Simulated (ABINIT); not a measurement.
# ScGa3: positron calculation (part 1 of 2)

ScGa3 (Pm-3m, 4 atoms in the cell), computed with Kohn-Sham DFT of a periodic cell, LDA, JTH PAW LDA v2.0, no spin polarisation (ABINIT 10.8.3).

The structure derives from an entry of the Crystallography Open Database.

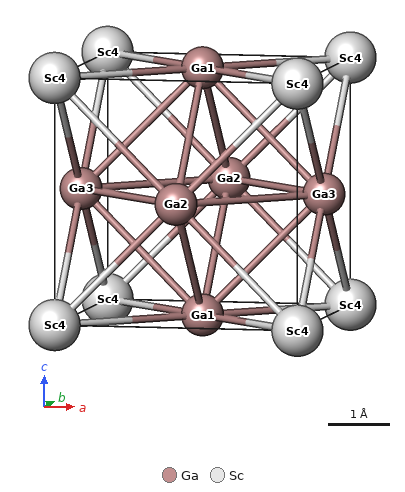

Figure 1. The input geometry (ball-and-stick view of the cell of the calculation, seen slightly off an axis; atoms are numbered from 1 in the order of the input). An atom can appear more than once, as a periodic image.

Key numbers:

- outcome: converged
- space group (tolerance 0.01 Å): Pm-3m (221)
- electrons treated: 50
- free energy: −7757.1190 eV
- positron lifetime (one of the program's estimates): 161.5 ps
- Fermi energy: 7.419 eV
- gap on the k-point mesh: none (metallic)
- pressure: −6.48 GPa
- largest force (length of the vector): under 0.001 eV/Å
- hardware: 1 thread of Arm Neoverse V1, 24 GiB of memory available, shared host
- wall time: 17 s
- peak memory: 0.08 GiB

Notes:

Points of doubt noted for this run: PAW basis incomplete for positron. The cell is under a tension of 6.5 GPa at this level, so it is not at its equilibrium volume.

Input file:
```
# Datasets
ndtset 2

# Pseudopotentials
pp_dirpath "./"
pseudos "Ga.LDA_PW-JTH.xml, Sc.LDA_PW-JTH.xml"

# Structure
acell 4.095 4.095 4.095 Angstrom
rprim
     1.0000000000     0.0000000000     0.0000000000
     0.0000000000     1.0000000000     0.0000000000
     0.0000000000     0.0000000000     1.0000000000
ntypat 2
znucl 31 21
natom 4
typat 1 1 1 2
xred
            1/2            1/2            0.0
            1/2            0.0            1/2
            0.0            1/2            1/2
            0.0            0.0            0.0

# Plane-wave basis
ecut 13.0
pawecutdg 26.0

# Exchange and correlation
ixc 7

# SCF cycle
nstep 80

# Output
iomode 3
prteig 0
prtebands 0
prtwf 0

# Dataset 1: electrons
kptopt1 1
ngkpt1 5 5 5
nshiftk1 1
shiftk1 0.0 0.0 0.0
nband1 30
occopt1 7
tsmear1 0.00367493
tolvrs1 1.0e-10
prtden1 1

# Dataset 2: positron in the electrons' density
positron2 1
ixcpositron2 31
getden2 1
kptopt2 0
nkpt2 1
kpt2 0.0 0.0 0.0
nband2 1
occopt2 2
occ2 1.0
posocc2 1.0
toldfe2 1.0e-7
nline2 10
nnsclo2 2
optforces2 0
optstress2 0
prtden2 0
```

Run as:
```bash
abinit run.abi > log 2>&1
```

What the program printed:
```
.Version 10.8.3 of ABINIT
 DATASET    1 : space group Pm -3 m (#221); Bravais cP (primitive cubic)
================================================================================
 Values of the parameters that define the memory need for DATASET  1.
     intxc =       0    ionmov =       0      iscf =      17    lmnmax =      18
     lnmax =       6     mgfft =      27  mpssoang =       3    mqgrid =    3001
     natom =       4  nloc_mem =       2    nspden =       1   nspinor =       1
    nsppol =       1      nsym =      48    n1xccc =       1    ntypat =       2
    occopt =       7   xclevel =       1
       mpw =        1048          nfft =       19683          nkpt =          10
 PAW method is used; the additional fine FFT grid is defined by:
   mgfftf=        36    nfftf =     46656
================================================================================
================================================================================

 DATASET    2 : space group Pm -3 m (#221); Bravais cP (primitive cubic)
================================================================================
 Values of the parameters that define the memory need for DATASET  2.
     intxc =       0    ionmov =       0      iscf =      17    lmnmax =      18
     lnmax =       6     mgfft =      27  mpssoang =       3    mqgrid =    3001
     natom =       4  nloc_mem =       2    nspden =       1   nspinor =       1
    nsppol =       1      nsym =      48    n1xccc =       1    ntypat =       2
    occopt =       2   xclevel =       1
       mpw =         511          nfft =       19683          nkpt =           1
 PAW method is used; the additional fine FFT grid is defined by:
   mgfftf=        36    nfftf =     46656
================================================================================
================================================================================

--------------------------------------------------------------------------------
------------- Echo of variables that govern the present computation ------------
--------------------------------------------------------------------------------
 -outvars: echo values of preprocessed input variables --------
            acell      7.7384284856E+00  7.7384284856E+00  7.7384284856E+00 Bohr
              amu      6.97230000E+01  4.49559100E+01
             ecut      1.30000000E+01 Hartree
           getden1          0
           getden2          1
              ixc           7
      ixcpositron1          1
      ixcpositron2         31
           jdtset        1    2
           kptopt1          1
           kptopt2          0
         kptrlatt        5    0    0      0    5    0      0    0    5
          kptrlen1     3.86921424E+01
          kptrlen2     3.00000000E+01
            natom           4
            nband1         30
            nband2          1
           ndtset           2
            ngfft          27      27      27
          ngfftdg          36      36      36
             nkpt1         10
             nkpt2          1
            nline1          4
            nline2         10
           nnsclo1          0
           nnsclo2          2
            nstep          80
             nsym          48
           ntypat           2
           occopt1          7
           occopt2          2
        optforces1          2
        optforces2          0
        optstress1          1
        optstress2          0
        pawecutdg      2.60000000E+01 Hartree
         positron1          0
         positron2          1
           prtden1          1
           prtden2          0
        prtebands           0
           prteig           0
            prtwf           0
           shiftk1     0.00000000E+00  0.00000000E+00  0.00000000E+00
           shiftk2     5.00000000E-01  5.00000000E-01  5.00000000E-01
          spgroup         221
           toldfe1     0.00000000E+00 Hartree
           toldfe2     1.00000000E-07 Hartree
           tolvrs1     1.00000000E-10
           tolvrs2     0.00000000E+00
           tsmear1     3.67493000E-03 Hartree
           tsmear2     1.00000000E-02 Hartree
            typat      1  1  1  2
           useylm           1
           xangst      2.0475000000E+00  2.0475000000E+00  0.0000000000E+00
                       2.0475000000E+00  0.0000000000E+00  2.0475000000E+00
                       0.0000000000E+00  2.0475000000E+00  2.0475000000E+00
                       0.0000000000E+00  0.0000000000E+00  0.0000000000E+00
            xcart      3.8692142428E+00  3.8692142428E+00  0.0000000000E+00
                       3.8692142428E+00  0.0000000000E+00  3.8692142428E+00
                       0.0000000000E+00  3.8692142428E+00  3.8692142428E+00
                       0.0000000000E+00  0.0000000000E+00  0.0000000000E+00
             xred      5.0000000000E-01  5.0000000000E-01  0.0000000000E+00
                       5.0000000000E-01  0.0000000000E+00  5.0000000000E-01
                       0.0000000000E+00  5.0000000000E-01  5.0000000000E-01
                       0.0000000000E+00  0.0000000000E+00  0.0000000000E+00
            znucl       31.00000   21.00000

================================================================================

 chkinp: Checking input parameters for consistency, jdtset=   1.

 chkinp: Checking input parameters for consistency, jdtset=   2.

================================================================================
== DATASET  1 ==================================================================

--- !DatasetInfo
iteration_state: {dtset: 1, }
dimensions: {natom: 4, nkpt: 10, mband: 30, nsppol: 1, nspinor: 1, nspden: 1, mpw: 1048, }
cutoff_energies: {ecut:  13.0, pawecutdg:  26.0, }
electrons: {nelect:   5.00000000E+01, charge:   0.00000000E+00, occopt:   7.00000000E+00, tsmear:   3.67493000E-03, }
meta: {optdriver: 0, ionmov: 0, optcell: 0, iscf: 17, paral_kgb: 0, }
...

 Exchange-correlation functional for the present dataset will be:
  LDA: Perdew-Wang 92 LSD fit to Ceperley-Alder data - ixc=7
  J.P.Perdew and Y.Wang, PRB 45, 13244 (1992)

 Real(R)+Recip(G) space primitive vectors, cartesian coordinates (Bohr,Bohr^-1):
 R(1)=  7.7384285  0.0000000  0.0000000  G(1)=  0.1292252  0.0000000  0.0000000
 R(2)=  0.0000000  7.7384285  0.0000000  G(2)=  0.0000000  0.1292252  0.0000000
 R(3)=  0.0000000  0.0000000  7.7384285  G(3)=  0.0000000  0.0000000  0.1292252
 Unit cell volume ucvol=  4.6340244E+02 bohr^3
 Angles (23,13,12)=  9.00000000E+01  9.00000000E+01  9.00000000E+01 degrees

 Coarse grid specifications (used for wave-functions):

 getcut: wavevector=  0.0000  0.0000  0.0000  ngfft=  27  27  27
         ecut(hartree)=     13.000   => boxcut(ratio)=   2.07006

 Fine grid specifications (used for densities):

 getcut: wavevector=  0.0000  0.0000  0.0000  ngfft=  36  36  36
         ecut(hartree)=     26.000   => boxcut(ratio)=   2.02674

--- Pseudopotential description ------------------------------------------------
- pspini: atom type   1  psp file is ./Ga.LDA_PW-JTH.xml
 Pseudopotential format is: paw10
 basis_size (lnmax)=  6 (lmn_size= 18), orbitals=   0   0   1   1   2   2
 Spheres core radius: rc_sph= 2.10359248
 Shapefunction is BESSEL type: shapef(r,l)=aa(1,l)*jl(q(1,l)*r)+aa(2,l)*jl(q(2,l)*r)
 Radius for shape functions =  1.80829011
 Compensation charge density is not taken into account in XC energy/potential

- pspini: atom type   2  psp file is ./Sc.LDA_PW-JTH.xml
 Pseudopotential format is: paw10
 basis_size (lnmax)=  6 (lmn_size= 18), orbitals=   0   0   1   1   2   2
 Spheres core radius: rc_sph= 2.41050872
 Shapefunction is BESSEL type: shapef(r,l)=aa(1,l)*jl(q(1,l)*r)+aa(2,l)*jl(q(2,l)*r)
 Radius for shape functions =  2.10063212
 Compensation charge density is not taken into account in XC energy/potential

   4.09663947E+03                                ecore*ucvol(ha*bohr**3)
--------------------------------------------------------------------------------

================================================================================

--- !BeginCycle
iteration_state: {dtset: 1, }
solver: {iscf: 17, nstep: 80, nline: 4, wfoptalg: 10, }
tolerances: {tolvrs: 1.00E-10, }
...

     iter   Etot(hartree)      deltaE(h)  residm     nres2
 ETOT  1  -284.31113153336    -2.843E+02 8.998E-01 1.673E+00
 ETOT  2  -285.08295948574    -7.718E-01 8.358E-02 1.528E+00
 ETOT  3  -285.06958815731     1.337E-02 5.488E-02 1.366E-01
 ETOT  4  -285.06873903665     8.491E-04 1.066E-02 1.644E-02
 ETOT  5  -285.06886189458    -1.229E-04 2.567E-03 1.888E-03
 ETOT  6  -285.06886109027     8.043E-07 4.201E-04 9.365E-05
 ETOT  7  -285.06886321984    -2.130E-06 1.047E-03 1.834E-05
 ETOT  8  -285.06886360056    -3.807E-07 3.251E-04 7.191E-06
 ETOT  9  -285.06886359707     3.490E-09 9.674E-04 1.086E-07
 ETOT 10  -285.06886362441    -2.734E-08 2.831E-04 8.748E-09
 ETOT 11  -285.06886363004    -5.628E-09 1.606E-04 8.544E-10
 ETOT 12  -285.06886363149    -1.451E-09 7.321E-05 1.476E-10
 ETOT 13  -285.06886363189    -3.982E-10 3.411E-05 1.166E-10
 ETOT 14  -285.06886363199    -1.068E-10 1.896E-05 1.578E-11

 At SCF step   14       nres2   =  1.58E-11 < tolvrs=  1.00E-10 =>converged.

 Cartesian components of stress tensor (hartree/bohr^3)
  sigma(1 1)=  2.20295748E-04  sigma(3 2)=  0.00000000E+00
  sigma(2 2)=  2.20295748E-04  sigma(3 1)=  0.00000000E+00
  sigma(3 3)=  2.20295748E-04  sigma(2 1)=  0.00000000E+00

--- !ResultsGS
iteration_state: {dtset: 1, }
comment   : Summary of ground state results
lattice_vectors:
- [  7.7384285,   0.0000000,   0.0000000, ]
- [  0.0000000,   7.7384285,   0.0000000, ]
- [  0.0000000,   0.0000000,   7.7384285, ]
lattice_lengths: [   7.73843,    7.73843,    7.73843, ]
lattice_angles: [ 90.000,  90.000,  90.000, ] # degrees, (23, 13, 12)
lattice_volume:   4.6340244E+02
convergence: {deltae: -1.068E-10, res2:  1.578E-11, residm:  1.896E-05, diffor: null, }
etotal    :  -2.85068864E+02
entropy   :   0.00000000E+00
fermie    :   2.72644598E-01
cartesian_stress_tensor: # hartree/bohr^3
- [  2.20295748E-04,   0.00000000E+00,   0.00000000E+00, ]
- [  0.00000000E+00,   2.20295748E-04,   0.00000000E+00, ]
- [  0.00000000E+00,   0.00000000E+00,   2.20295748E-04, ]
pressure_GPa:  -6.4813E+00
xred      :
- [  5.0000E-01,   5.0000E-01,   0.0000E+00, Ga]
- [  5.0000E-01,   0.0000E+00,   5.0000E-01, Ga]
- [  0.0000E+00,   5.0000E-01,   5.0000E-01, Ga]
- [  0.0000E+00,   0.0000E+00,   0.0000E+00, Sc]
cartesian_forces: # hartree/bohr
- [ -0.00000000E+00,  -0.00000000E+00,  -0.00000000E+00, ]
- [ -0.00000000E+00,  -0.00000000E+00,  -0.00000000E+00, ]
- [ -0.00000000E+00,  -0.00000000E+00,  -0.00000000E+00, ]
- [ -0.00000000E+00,  -0.00000000E+00,  -0.00000000E+00, ]
force_length_stats: {min:   0.00000000E+00, max:   0.00000000E+00, mean:   0.00000000E+00, }
...

 Integrated electronic density in atomic spheres:
 ------------------------------------------------
 Atom  Sphere_radius  Integrated_density
    1        2.10359         11.05011001
    2        2.10359         11.05011001
    3        2.10359         11.05011001
    4        2.41051          9.25185039

================================================================================

 ----iterations are completed or convergence reached----
```
